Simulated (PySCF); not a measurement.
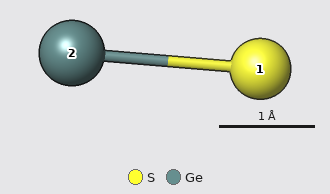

The structure as given in the input (ball-and-stick view, seen at a tilt; atoms are numbered from 1 in the order of the input). Sticks mark near contacts.

# Single-point calculation of GeS (charge +1)

The run: single-point calculation of GeS (germanium sulfide (GeS)), charge +1, multiplicity 2. Method and program: SVWN5/STO-6G, UKS (PySCF 2.14.0).

The geometry is that of the parent species in another charge or spin state.

## The input (calc.py)
```python
from pyscf import gto, dft

mol = gto.Mole()
mol.atom = '''
S      0.000000     0.000000     0.000000
Ge     0.000000     0.000000     3.802291
'''
mol.verbose = 4
mol.spin = 1
mol.max_memory = 1860
mol.unit = 'bohr'
mol.charge = 1
mol.basis = 'sto-6g'
mol.build()

myscf = dft.UKS(mol)
myscf.xc = 'svwn'
myscf.grids.level = 5
myscf.conv_tol = 1e-10
myscf.kernel()
if not myscf.converged:
    myscf = myscf.newton().run(myscf.mo_coeff, myscf.mo_occ)

e_final = myscf.e_tot
print('Final energy', e_final)
```

Machine: 1 thread of Arm Neoverse V1, 24 GiB of memory available, shared host.

Launched with:
```bash
OMP_NUM_THREADS=1 python calc.py
```

## Output
```
PySCF version 2.14.0

[INPUT] num. atoms = 2
[INPUT] num. electrons = 47
[INPUT] charge = 1
[INPUT] spin (= nelec alpha-beta = 2S) = 1
[INPUT] symmetry False subgroup None
[INPUT] Mole.unit = bohr
[INPUT] Symbol           X                Y                Z      unit          X                Y                Z       unit  Magmom
[INPUT]  1 S      0.000000000000   0.000000000000   0.000000000000 AA    0.000000000000   0.000000000000   0.000000000000 Bohr   0.0
[INPUT]  2 Ge     0.000000000000   0.000000000000   2.012085746486 AA    0.000000000000   0.000000000000   3.802291000000 Bohr   0.0

nuclear repulsion = 134.655658917216
number of shells = 13
number of NR pGTOs = 162
number of NR cGTOs = 27
basis = sto-6g
ecp = {}

******** <class 'pyscf.dft.uks.UKS'> ********
method = UKS
initial guess = minao
damping factor = 0
level_shift factor = 0
DIIS = <class 'pyscf.scf.diis.CDIIS'>
diis_start_cycle = 1
diis_space = 8
diis_damp = 0
SCF conv_tol = 1e-10
SCF conv_tol_grad = None
SCF max_cycles = 50
direct_scf = True
direct_scf_tol = 1e-13
number electrons alpha = 24  beta = 23
XC library pyscf.dft.libxc version 7.0.0
    S. Lehtola, C. Steigemann, M. J.T. Oliveira, and M. A.L. Marques.,  SoftwareX 7, 1–5 (2018)
XC functionals = svwn
    P. A. M. Dirac.,  Math. Proc. Cambridge Philos. Soc. 26, 376 (1930)
    F. Bloch.,  Z. Phys. 57, 545 (1929)
    S. H. Vosko, L. Wilk, and M. Nusair.,  Can. J. Phys. 58, 1200 (1980)
radial grids:
    Treutler-Ahlrichs [JCP 102, 346 (1995); DOI:10.1063/1.469408] (M4) radial grids

becke partition: Becke, JCP 88, 2547 (1988); DOI:10.1063/1.454033
pruning grids: <function nwchem_prune>
grids dens level: 5
symmetrized grids: False
atomic radii adjust function: <function treutler_atomic_radii_adjust>
small_rho_cutoff = 0
Set gradient conv threshold to 1e-05
tot grids = 87784
init E= -2455.73250003457
  alpha nocc = 24  HOMO = -0.446788965866776  LUMO = -0.307261693280144

WARN: beta  nocc = 23  HOMO -0.446788965866778 >= LUMO -0.446788965866776

WARN: HOMO -0.446788965866776 >= LUMO -0.446788965866776

cycle= 1 E= -2457.01884916602  delta_E= -1.29  |g|= 0.554  |ddm|=  1.8
  alpha nocc = 24  HOMO = -0.0324165972641214  LUMO = -0.0306707935728665
  beta  nocc = 23  HOMO = -0.0328452795522856  LUMO = -0.0307412053625713
  HOMO = -0.0324165972641  LUMO = -0.0307412053626  gap/eV = 0.04559
cycle= 2 E= -2441.16197995019  delta_E= 15.9  |g|= 3.84  |ddm|= 4.57
  alpha nocc = 24  HOMO = -0.356154956653886  LUMO = -0.23815791839552
  beta  nocc = 23  HOMO = -0.369174645246156  LUMO = -0.350146722582785
  HOMO = -0.356154956654  LUMO = -0.350146722583  gap/eV = 0.16349
cycle= 3 E= -2456.23948682267  delta_E= -15.1  |g|= 0.868  |ddm|= 3.96
  alpha nocc = 24  HOMO = -0.446769710378997  LUMO = -0.296211546804961
  beta  nocc = 23  HOMO = -0.439070771130657  LUMO = -0.431160404428074
  HOMO = -0.439070771131  LUMO = -0.431160404428  gap/eV = 0.21525
cycle= 4 E= -2457.22838293023  delta_E= -0.989  |g|= 0.34  |ddm|= 2.23
  alpha nocc = 24  HOMO = -0.448171752616031  LUMO = -0.295264919658552

WARN: beta  nocc = 23  HOMO -0.439481710494332 >= LUMO -0.439282462873947

WARN: HOMO -0.439481710494332 >= LUMO -0.439282462873947

cycle= 5 E= -2457.18659203678  delta_E= 0.0418  |g|= 0.349  |ddm|=  1.5
  alpha nocc = 24  HOMO = -0.454600647021059  LUMO = -0.297185310399312
  beta  nocc = 23  HOMO = -0.444337381936101  LUMO = -0.43653112387645
  HOMO = -0.444337381936  LUMO = -0.436531123876  gap/eV = 0.21242
cycle= 6 E= -2457.29853530655  delta_E= -0.112  |g|= 0.12  |ddm|=  1.5
  alpha nocc = 24  HOMO = -0.451852043236619  LUMO = -0.296904905812626
  beta  nocc = 23  HOMO = -0.442299325441158  LUMO = -0.434015495032699
  HOMO = -0.442299325441  LUMO = -0.434015495033  gap/eV = 0.22541
cycle= 7 E= -2457.30576048381  delta_E= -0.00723  |g|= 0.0538  |ddm|= 0.187
  alpha nocc = 24  HOMO = -0.458535505795324  LUMO = -0.29986143353085
  beta  nocc = 23  HOMO = -0.450006459418773  LUMO = -0.439585564075876
  HOMO = -0.450006459419  LUMO = -0.439585564076  gap/eV = 0.28357
cycle= 8 E= -2457.3087701385  delta_E= -0.00301  |g|= 0.0184  |ddm|= 0.148
  alpha nocc = 24  HOMO = -0.456944855411496  LUMO = -0.298681456023996
  beta  nocc = 23  HOMO = -0.448958476553514  LUMO = -0.437513875097374
  HOMO = -0.448958476554  LUMO = -0.437513875097  gap/eV = 0.31142
cycle= 9 E= -2457.30907135321  delta_E= -0.000301  |g|= 0.00418  |ddm|= 0.0363
  alpha nocc = 24  HOMO = -0.456897499368471  LUMO = -0.298398535041975
  beta  nocc = 23  HOMO = -0.449037813335693  LUMO = -0.437390218999613
  HOMO = -0.449037813336  LUMO = -0.437390219  gap/eV = 0.31695
cycle= 10 E= -2457.30908676597  delta_E= -1.54e-05  |g|= 0.00104  |ddm|= 0.0101
  alpha nocc = 24  HOMO = -0.456871955959019  LUMO = -0.29835777306092
  beta  nocc = 23  HOMO = -0.449083920204139  LUMO = -0.437404949334383
  HOMO = -0.449083920204  LUMO = -0.437404949334  gap/eV = 0.31780
cycle= 11 E= -2457.30908769513  delta_E= -9.29e-07  |g|= 0.000628  |ddm|= 0.00247
  alpha nocc = 24  HOMO = -0.456864300381263  LUMO = -0.298331820307556
  beta  nocc = 23  HOMO = -0.449126780712523  LUMO = -0.437414118912165
  HOMO = -0.449126780713  LUMO = -0.437414118912  gap/eV = 0.31872
cycle= 12 E= -2457.30908810816  delta_E= -4.13e-07  |g|= 4.92e-05  |ddm|= 0.0021
  alpha nocc = 24  HOMO = -0.456860130736161  LUMO = -0.298327576392256
  beta  nocc = 23  HOMO = -0.449129289721232  LUMO = -0.437411176397794
  HOMO = -0.449129289721  LUMO = -0.437411176398  gap/eV = 0.31887
cycle= 13 E= -2457.30908811143  delta_E= -3.28e-09  |g|= 4.75e-06  |ddm|= 0.00023
  alpha nocc = 24  HOMO = -0.456859474306786  LUMO = -0.298327165619978
  beta  nocc = 23  HOMO = -0.449128730935247  LUMO = -0.437410481625909
  HOMO = -0.449128730935  LUMO = -0.437410481626  gap/eV = 0.31887
cycle= 14 E= -2457.30908811147  delta_E= -3.77e-11  |g|= 5.03e-07  |ddm|= 1.68e-05
  alpha nocc = 24  HOMO = -0.456859378680283  LUMO = -0.29832707207611
  beta  nocc = 23  HOMO = -0.449128656103594  LUMO = -0.437410257531365
  HOMO = -0.449128656104  LUMO = -0.437410257531  gap/eV = 0.31887
```

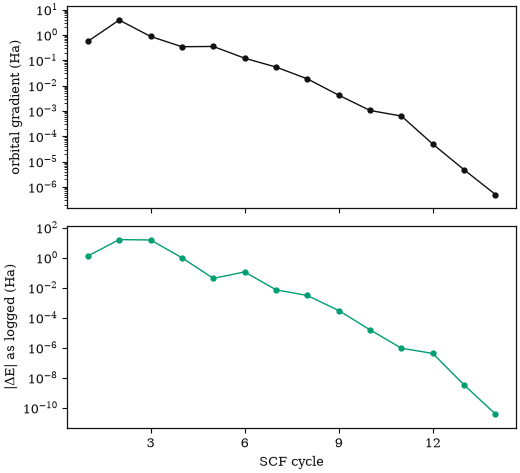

Convergence of the self-consistent field: orbital gradient and size of the energy change against the SCF cycle. The residual comes down, with one marked jump up, by a factor of about 7, at step 2.

```
Extra cycle  E= -2457.30908811146  delta_E= 1.09e-11  |g|= 3.29e-06  |ddm|= 6.28e-06
converged SCF energy = -2457.30908811146  <S^2> = 0.7538457  2S+1 = 2.003842
Final energy -2457.3090881114576
```

## Results in brief

```csv
quantity,value
outcome,converged
total energy,−2457.309088 hartree
basis functions,27
⟨S²⟩,0.754
wall time,3.6 s
peak memory,0.14 GiB
```

Also noted for this run: dipole of an ion depends on the origin; the logged alpha LUMO, the gap or both are in doubt.
